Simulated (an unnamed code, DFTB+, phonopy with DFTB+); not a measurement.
# Sr2H3I (P-3m1): cheap methods against DFT phonons

What does a cheap method lose on the vibrations of Sr2H3I (P-3m1)?

Calculated with the unnamed code; DFT PBEsol, scalar-relativistic, plane waves, PAW (first level).

## (1) The structure

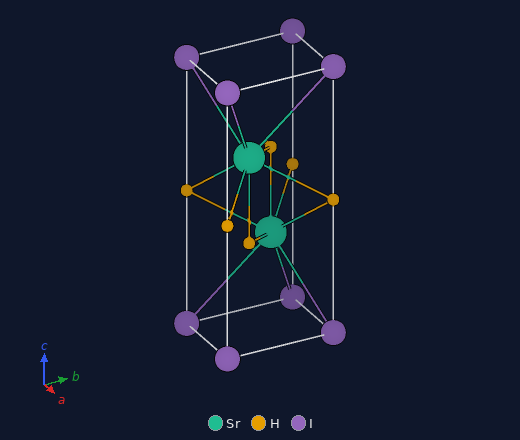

The starting structure, seen slightly off an axis (strontium teal, hydrogen orange, iodine purple). Bonds to atoms that aren't drawn are left out. Some periodic images of atoms are drawn too.

Structure file:

```cif
data_structure
_symmetry_space_group_name_H-M 'P 1'
_symmetry_Int_Tables_number 1
_cell_length_a 4.2427
_cell_length_b 4.2427
_cell_length_c 7.6827
_cell_angle_alpha 90.000
_cell_angle_beta 90.000
_cell_angle_gamma 120.000
_cell_volume 119.77
loop_
_atom_site_label
_atom_site_type_symbol
_atom_site_fract_x
_atom_site_fract_y
_atom_site_fract_z
_atom_site_occupancy
Sr1 Sr 0.66667 0.33333 0.67866 1
Sr2 Sr 0.33333 0.66667 0.32134 1
H3 H 0.00000 0.00000 0.50000 1
H4 H 0.66667 0.33333 0.35725 1
H5 H 0.33333 0.66667 0.64275 1
I6 I 0.00000 0.00000 0.00000 1
```

## (2) A probe with smearing

A cheap run with smearing and empty bands tells whether the crystal has a gap, which sets the smearing width and the k meshes later on.

Input file input.yaml:

```yaml
crystal:
  lattice:
    - [4.24272877, 0.0, 0.0]
    - [-2.12136438, 3.67431089, 0.0]
    - [0.0, 0.0, 7.68274743]
  atoms:
    - { symbol: Sr, position: [0.66666667, 0.33333333, 0.67865529] }
    - { symbol: Sr, position: [0.33333333, 0.66666667, 0.32134471] }
    - { symbol: H, position: [0.0, 0.0, 0.5] }
    - { symbol: H, position: [0.66666667, 0.33333333, 0.3572515] }
    - { symbol: H, position: [0.33333333, 0.66666667, 0.6427485] }
    - { symbol: I, position: [0.0, 0.0, 0.0] }
kpoints:
  mp_grid: { grid: [6, 6, 4] }
hamiltonian:
  xc: pbesol
scf:
  occupations: { method: gaussian, width: 0.1 }
output:
  forces: true
  stress: true
  eigenvalues: true
```

Run with:

```sh
> dft run input.yaml --threads 2 --pin off --max-ram 5120MiB --backend cpu --events-out ev --progress --plain --runs-dir out
```

Numbers of over 12 decimals in the logs are rounded to 6 here.

The log of the run:

```text
Engine: dft, x86_64-unknown-linux-gnu
Pseudopotentials: kind: paw
Pseudopotential: Sr, paw, valence charge 10, recommended cutoff 420 eV (normal), Sr.paw
Pseudopotential: H, paw, valence charge 1, recommended cutoff 420 eV (normal), H.paw
Pseudopotential: I, paw, valence charge 17, recommended cutoff 420 eV (normal), I.paw
Functional definition: PBEsol
  exchange = pbesol_x
  correlation = pbesol_c
Crystal: 6 atoms, lattice volume = 119.767 Å³
Basis set: ecut = 420 eV, 2335 PW (Γ), exchange–correlation on 60×60×108 points (8 copies of the dense FFT grid, shifted against one another)
Bands: 26, of which v1, the nominal top of the filled ones, is band 20 counted from 1 (19 counted from 0)
Symmetry: 12 space group operations
Space group: P-3m1 (ITA 164), of the structure as read, at distance tolerance 4.9e-5 Å
k-points: 24 of 144
Non-local potential: Sr, projectors of the file, l = 0: 3, l = 1: 2, l = 2: 2
[...]
atom   1  Sr     0.00000000    -0.00000000     0.00168133
  atom   2  Sr     0.00000000     0.00000000    -0.00168133
  atom   3  H      0.00000000    -0.00000000     0.00000000
  atom   4  H     -0.00000000     0.00000000     0.02346638
  atom   5  H      0.00000000    -0.00000000    -0.02346638
  atom   6  I     -0.00000000     0.00000000     0.00000000
  max |Σ_I F_I| component: 5.55e-17 eV/Å
--- Stress (GPa, compression-positive) ---
       -1.724347       0.000000       0.000000
        0.000000      -1.724347      -0.000000
        0.000000      -0.000000      -1.792936
  P = ⅓ Tr σ = -1.7472 GPa (-17.472 kbar)
--- Band table (eV; the first three rows and the last of 24) ---
  k-point 0: bands = [... 16 lower, 4.6805, 4.7076, 4.7076, 7.0505, 9.8388, 9.9360, 9.9360, 10.0031, ... 1 higher]
  k-point 1: bands = [... 16 lower, 4.4888, 4.7002, 4.7002, 7.1001, 9.7874, 9.7981, 9.7981, 10.2472, ... 1 higher]
  k-point 2: bands = [... 16 lower, 4.0442, 4.6928, 4.6928, 7.1586, 9.6103, 9.7129, 9.7129, 10.5475, ... 1 higher]
  k-point 23: bands = [... 16 lower, 3.2901, 4.3364, 4.3364, 4.5240, 10.0563, 10.0926, 10.0926, 11.2910, ... 1 higher]
[key lines of the parts left out:]
SCF converged after 6 iterations
Free energy (F): -14468.989125 eV
Fermi energy:    8.091091 eV
```

Wall time 3.1 s (2 threads of AMD EPYC 7R43, shared host); peak memory 0.44 GiB; 4.8 s of CPU time.

Worked out from the results:

```
pressure          : -1.747 GPa
gap on the k-mesh : 1.874 eV
volume per atom   : 19.96 Å³
```

A gap of 1.9 eV opens on this mesh, so the crystal is taken as an insulator; the start stands at -1.7 GPa.

## (3) Relaxation

Harmonic phonons need atoms free of forces, and the cell at zero pressure is wanted, so the reference level first brings cell and atoms to rest.

input.yaml: that of step 2 with these lines changed.

```diff
@@ -17,3 +17,3 @@
 scf:
-  occupations: { method: gaussian, width: 0.1 }
+  occupations: { method: gaussian, width: 0.02 }
 output:
@@ -22 +22,6 @@
   eigenvalues: true
+relax:
+  adjacent_minimum: "off"
+  f_tol: 0.005
+  max_steps: 80
+  cell: { stress_tol: 0.05 }
```

The log of the run:

```text
[...]
Crystal: 6 atoms, lattice volume = 119.767 Å³
Basis set: ecut = 420 eV, 2335 PW (Γ), exchange–correlation on 60×60×108 points (8 copies of the dense FFT grid, shifted against one another)
Bands: 26, of which v1, the nominal top of the filled ones, is band 20 counted from 1 (19 counted from 0)
Symmetry: 12 space group operations
[...]
k-points: 24 of 144
[...]
SCF iter   1: F=—  HF=-14468.997828 eV  |F-HF|=—  |Δ(HF+E_count)|=         —  Δρ=5.81e-3  dr2=3.64e-2  ethr=1.77e-3  ⟨swp⟩=12.5  Hψ=4042  notcnv=0
[...]
SCF iter   6: F=-14468.989125 eV  HF=-14468.989125 eV  |F-HF|=7.81e-9  |Δ(HF+E_count)|=   3.66e-7  Δρ=4.30e-6  dr2=3.00e-8  ethr=2.50e-10  ⟨swp⟩=12.0  Hψ=3426  notcnv=0
SCF 1 converged in 6 iterations: F = -14468.989125 eV  dr2 = 3.00e-8
[...]
relax step   1: F+E_penalty+E_count = -14468.98912514 eV  Δ(F+E_penalty+E_count) = +0.000e0 eV  max|allowed force component| = 2.346e-2 eV/Å  Δτ_max = 0.0000 Å  P = -1.747 GPa  Ω = 119.767 Å³  (6 SCF iters, dr2 threshold 1.00e-7 eV, accepted)
[...]
relax step   2: F+E_penalty+E_count = -14469.01547131 eV  Δ(F+E_penalty+E_count) = -2.635e-2 eV  max|allowed force component| = 2.627e-1 eV/Å  Δτ_max = 0.0170 Å  P = +0.728 GPa  Ω = 111.941 Å³  energy of the carried Pulay correction = +2.515e-3 eV  (6 SCF iters, dr2 threshold 6.00e-7 eV, accepted)
[...]
relax step   4: F+E_penalty+E_count = -14469.02618481 eV  Δ(F+E_penalty+E_count) = -1.071e-2 eV  max|allowed force component| = 1.393e-2 eV/Å  Δτ_max = 0.0281 Å  P = -0.131 GPa  Ω = 113.970 Å³  energy of the carried Pulay correction = +1.847e-3 eV  (9 SCF iters, accepted)
[...]
relax step   6: F+E_penalty+E_count = -14469.02658918 eV  Δ(F+E_penalty+E_count) = -3.993e-5 eV  max|allowed force component| = 4.428e-3 eV/Å  Δτ_max = 0.0029 Å  P = -0.011 GPa  Ω = 113.576 Å³  energy of the carried Pulay correction = +1.976e-3 eV  (5 SCF iters, dr2 threshold 4.56e-9 eV, accepted)
[...]
relax step   7: F+E_penalty+E_count = -14469.02479353 eV  Δ(F+E_penalty+E_count) = +1.796e-3 eV  max|allowed force component| = 4.442e-3 eV/Å  Δτ_max = 0.0000 Å  P = -0.021 GPa  Ω = 113.576 Å³  stress off target by 2.17e-2 GPa  SCF on the basis re-selected at this cell (its energy is not comparable with the rows above)  (4 SCF iters)
basis re-selected at this cell: Δ(F+E_penalty+E_count) = +1.796e-3 eV, ΔP = -0.011 GPa vs the last step (what re-selecting the basis moved, of the pressure what is left beyond the Pulay correction that the steps carried, after the strain that the cell walked since its last selection, with what the two solves' SCF thresholds leave and, on support functions, any second-order correction that the steps lacked; it is no m [...]
SCF converged after 4 iterations
Free energy (F): -14469.024794 eV
[...]
Internal energy: -14469.024794 eV  (E = F + TS)
E sigma→0 (E₀):  -14469.024794 eV
Fermi energy:    8.700989 eV
[...]
--- Forces (eV/Å), atoms counted from 1 ---
  atom   1  Sr    -0.00000000    -0.00000000     0.00444221
  atom   2  Sr     0.00000000     0.00000000    -0.00444221
  atom   3  H      0.00000000    -0.00000000     0.00000000
  atom   4  H      0.00000000     0.00000000    -0.00162221
  atom   5  H      0.00000000    -0.00000000     0.00162221
  atom   6  I      0.00000000     0.00000000     0.00000000
  max |Σ_I F_I| component: 5.58e-17 eV/Å
--- Stress (GPa, compression-positive) ---
       -0.021716      -0.000000      -0.000000
       -0.000000      -0.021716      -0.000000
       -0.000000      -0.000000      -0.020786
  P = ⅓ Tr σ = -0.0214 GPa (-0.214 kbar)
--- Band table (eV; the first three rows and the last of 24) ---
  k-point 0: bands = [... 16 lower, 5.2080, 5.2080, 5.2096, 7.6304, 10.3676, 10.5023, 10.5023, 10.5940, ... 2 higher]
  k-point 1: bands = [... 16 lower, 5.0220, 5.1988, 5.1988, 7.6821, 10.3563, 10.3563, 10.3675, 10.8538, ... 2 higher]
  k-point 2: bands = [... 16 lower, 4.6053, 5.1896, 5.1896, 7.7443, 10.2506, 10.2604, 10.2604, 11.2042, ... 2 higher]
  k-point 23: bands = [... 16 lower, 3.7289, 4.8778, 4.8778, 5.0041, 10.7076, 10.7308, 10.7308, 12.0162, ... 2 higher]
--- Relaxed structure (6 steps of the walk, 5 accepted, 1 SCFs on fresh bases) ---
  F+E_penalty+E_count = -14469.02479353 eV   max|allowed force component| = 4.442e-3 eV/Å   (the final SCF, on the basis selected at the relaxed cell)
  cell:  # Å, volume = 113.5758 Å³
    - [4.174761, -2.8405058627829147e-9, 0]
    - [-2.087380, 3.615449, 0]
    - [0, 0, 7.524750]
  atoms:
    - { symbol: Sr, position: [0.666667, 0.333333, 0.680008] }
    - { symbol: Sr, position: [0.333333, 0.666667, 0.319992] }
    - { symbol: H, position: [0, 0, 0.500000] }
    - { symbol: H, position: [0.666667, 0.333333, 0.355939] }
    - { symbol: H, position: [0.333333, 0.666667, 0.644061] }
    - { symbol: I, position: [0, 0, 0.0] }
```

The job ended after 15 s (2 threads; peak memory 0.46 GiB; 28 s of CPU time).

Relaxation path:

| step | energy less that of the first step (eV) | largest force component (eV/Å) | pressure (GPa) | volume (Å³) |
| --- | --- | --- | --- | --- |
| 1 | 0.0000 | 0.0235 | -1.75 | 119.77 |
| 2 | -0.0263 | 0.2627 | 0.73 | 111.94 |
| 3 | 0.0410 | 0.7751 | 0.61 | 111.38 |
| 4 | -0.0371 | 0.0139 | -0.13 | 113.97 |
| 5 | -0.0374 | 0.0085 | -0.02 | 113.60 |
| 6 | -0.0375 | 0.0044 | -0.01 | 113.58 |
| 7* | -0.0357 | 0.0044 | -0.02 | 113.58 |

Relaxation steps marked * repeat the geometry before them on a plane-wave basis chosen anew for their cell, so energy and pressure can jump there. Relaxation step 3 was tried and not accepted.

The run keeps the 12 symmetry operations that it works with, so distortions that break them were not tested.

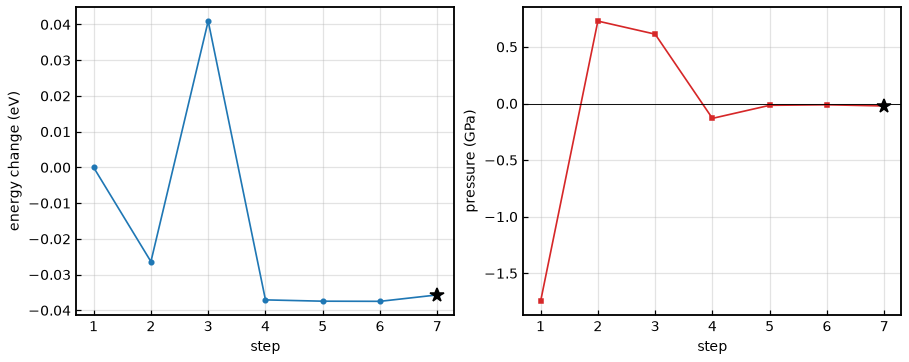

Energy and pressure along the relaxation. Stars mark steps on a basis chosen anew.

| conventional cell, symmetrised | before | after | change |
| --- | --- | --- | --- |
| a (Å) | 4.243 | 4.175 | -1.6 % |
| b (Å) | 4.243 | 4.175 | -1.6 % |
| c (Å) | 7.683 | 7.525 | -2.1 % |
| volume (Å³/atom) | 19.96 | 18.93 | -5.2 % |

The atoms that moved most (Å, as changes of fractional coordinates times the final cell):

| atom | dx | dy | dz | length |
| --- | --- | --- | --- | --- |
| Sr1 | 0.000 | 0.000 | 0.010 | 0.010 |
| Sr2 | 0.000 | 0.000 | -0.010 | 0.010 |
| H5 | 0.000 | 0.000 | 0.010 | 0.010 |
| H4 | 0.000 | 0.000 | -0.010 | 0.010 |

Final coordinates:

```xyz
6
Lattice="4.1748 0.0000 0.0000 -2.0874 3.6154 0.0000 0.0000 0.0000 7.5247" Properties=species:S:1:pos:R:3 pbc="T T T"
Sr    2.0874    1.2051    5.1169
Sr    0.0000    2.4103    2.4079
H     0.0000    0.0000    3.7624
H     2.0874    1.2051    2.6784
H     0.0000    2.4103    4.8464
I     0.0000    0.0000    0.0000
```

Numbers from this step:

```
pressure          : -0.02141 GPa
gap on the k-mesh : 1.914 eV
volume per atom   : 18.93 Å³
```

## (4) Tight relaxation

Linear response wants forces and stress near zero, so the relaxation is tightened. Mesh or smearing change with it, which can move the cell a little.

Input file input.yaml:

```yaml
crystal:
  lattice:
    - [4.1747609501, -2.8e-09, 0.0]
    - [-2.0873804726, 3.6154490389, 0.0]
    - [0.0, 0.0, 7.5247495715]
  atoms:
    - { symbol: Sr, position: [0.6666666667, 0.3333333333, 0.6800082929] }
    - { symbol: Sr, position: [0.3333333333, 0.6666666667, 0.3199917071] }
    - { symbol: H, position: [0.0, 0.0, 0.5] }
    - { symbol: H, position: [0.6666666667, 0.3333333333, 0.3559392231] }
    - { symbol: H, position: [0.3333333333, 0.6666666667, 0.6440607769] }
    - { symbol: I, position: [0.0, 0.0, 0.0] }
kpoints:
  mp_grid: { grid: [6, 6, 4] }
hamiltonian:
  xc: pbesol
scf:
  occupations: { method: fixed }
output:
  forces: true
  stress: true
  eigenvalues: true
relax:
  adjacent_minimum: "off"
  f_tol: 0.001
  max_steps: 60
  cell: { stress_tol: 0.01 }
```

The log of the run:

```text
[...]
Crystal: 6 atoms, lattice volume = 113.576 Å³
Basis set: ecut = 420 eV, 2215 PW (Γ), exchange–correlation on 60×60×108 points (8 copies of the dense FFT grid, shifted against one another)
Bands: 26, of which v1, the nominal top of the filled ones, is band 20 counted from 1 (19 counted from 0)
Symmetry: 12 space group operations
[...]
k-points: 24 of 144
[...]
SCF iter   1: F=—  HF=-14469.034213 eV  |F-HF|=—  |Δ(HF+E_count)|=         —  Δρ=5.94e-3  dr2=3.62e-2  ethr=1.77e-3  ⟨swp⟩=6.4  Hψ=2909  notcnv=0  defer=79
[...]
SCF iter   6: F=-14469.024794 eV  HF=-14469.024794 eV  |F-HF|=1.02e-8  |Δ(HF+E_count)|=   2.58e-7  Δρ=3.35e-6  dr2=1.20e-8  ethr=2.50e-10  ⟨swp⟩=16.7  Hψ=4741  notcnv=0
SCF 1 converged in 6 iterations: F = -14469.024794 eV  dr2 = 1.20e-8
[...]
relax step   1: F+E_penalty+E_count = -14469.02479353 eV  Δ(F+E_penalty+E_count) = +0.000e0 eV  max|allowed force component| = 4.447e-3 eV/Å  Δτ_max = 0.0000 Å  P = -0.021 GPa  Ω = 113.576 Å³  (6 SCF iters, dr2 threshold 1.00e-7 eV, accepted)
[...]
relax step   2: F+E_penalty+E_count = -14469.02480765 eV  Δ(F+E_penalty+E_count) = -1.412e-5 eV  max|allowed force component| = 1.378e-2 eV/Å  Δτ_max = 0.0021 Å  P = -0.005 GPa  Ω = 113.497 Å³  energy of the carried Pulay correction = +2.597e-5 eV  (5 SCF iters, dr2 threshold 1.24e-9 eV, rejected (line search))
[...]
relax step   4: F+E_penalty+E_count = -14469.02480601 eV  Δ(F+E_penalty+E_count) = +1.782e-5 eV  max|allowed force component| = 5.035e-4 eV/Å  Δτ_max = 0.0000 Å  P = -0.005 GPa  Ω = 113.513 Å³  stress off target by 9.34e-3 GPa  SCF on the basis re-selected at this cell (its energy is not comparable with the rows above)  (4 SCF iters)
[...]
SCF converged after 4 iterations
Free energy (F): -14469.024806 eV
[...]
Internal energy: -14469.024806 eV  (E = F + TS)
E sigma→0 (E₀):  -14469.024806 eV
Fermi energy:    7.750494 eV
[...]
--- Forces (eV/Å), atoms counted from 1 ---
  atom   1  Sr    -0.00000000     0.00000000     0.00050346
  atom   2  Sr     0.00000000    -0.00000000    -0.00050346
  atom   3  H     -0.00000000     0.00000000     0.00000000
  atom   4  H      0.00000000    -0.00000000     0.00010863
  atom   5  H     -0.00000000     0.00000000    -0.00010863
  atom   6  I     -0.00000000     0.00000000     0.00000000
  max |Σ_I F_I| component: 1.11e-16 eV/Å
--- Stress (GPa, compression-positive) ---
       -0.002868       0.000000      -0.000000
        0.000000      -0.002868       0.000000
       -0.000000       0.000000      -0.009336
  P = ⅓ Tr σ = -0.0050 GPa (-0.050 kbar)
--- Band table (eV; the first three rows and the last of 24) ---
  k-point 0: bands = [... 16 lower, 5.2123, 5.2123, 5.2170, 7.6365, 10.3715, 10.5087, 10.5087, 10.6012, ... 2 higher]
  k-point 1: bands = [... 16 lower, 5.0291, 5.2030, 5.2030, 7.6882, 10.3627, 10.3627, 10.3722, 10.8611, ... 2 higher]
  k-point 2: bands = [... 16 lower, 4.6119, 5.1938, 5.1938, 7.7505, 10.2566, 10.2666, 10.2666, 11.2125, ... 2 higher]
  k-point 23: bands = [... 16 lower, 3.7331, 4.8846, 4.8846, 5.0101, 10.7148, 10.7378, 10.7378, 12.0241, ... 2 higher]
--- Relaxed structure (3 steps of the walk, 2 accepted, 1 SCFs on fresh bases) ---
[...]
cell:  # Å, volume = 113.5130 Å³
    - [4.174110, -2.8140691090274816e-9, 0]
    - [-2.087055, 3.614885, 0]
    - [0, 0, 7.522933]
  atoms:
    - { symbol: Sr, position: [0.666667, 0.333333, 0.680083] }
    - { symbol: Sr, position: [0.333333, 0.666667, 0.319917] }
    - { symbol: H, position: [0, 0, 0.5] }
    - { symbol: H, position: [0.666667, 0.333333, 0.355803] }
    - { symbol: H, position: [0.333333, 0.666667, 0.644197] }
    - { symbol: I, position: [0, 0, 0] }
```

Wall time 7.7 s (2 threads); peak memory 0.46 GiB; 15 s of CPU time.

Little changed from the start: no atom moved by 0.005 Å and no cell edge by 0.1 %.

Worked out from the results:

- pressure: -0.005024 GPa
- gap on the k-mesh: 1.911 eV
- volume per atom: 18.92 Å³

The pressure is down to 0.005 GPa, small enough for phonons.

(Continued in part 2 of 4.)

[Host names and launcher messages were left out of these logs when they were recorded.]

[Logs are printed without paths, hosts, clocks, repeated set-up lines and the standing remarks that a program may print on its own settings, such as how far it seeks lower states.]

[Hosts, paths, dates, database ids (printed as entryN), source tags and the programs' standing remarks are cut or masked in the printed files.]
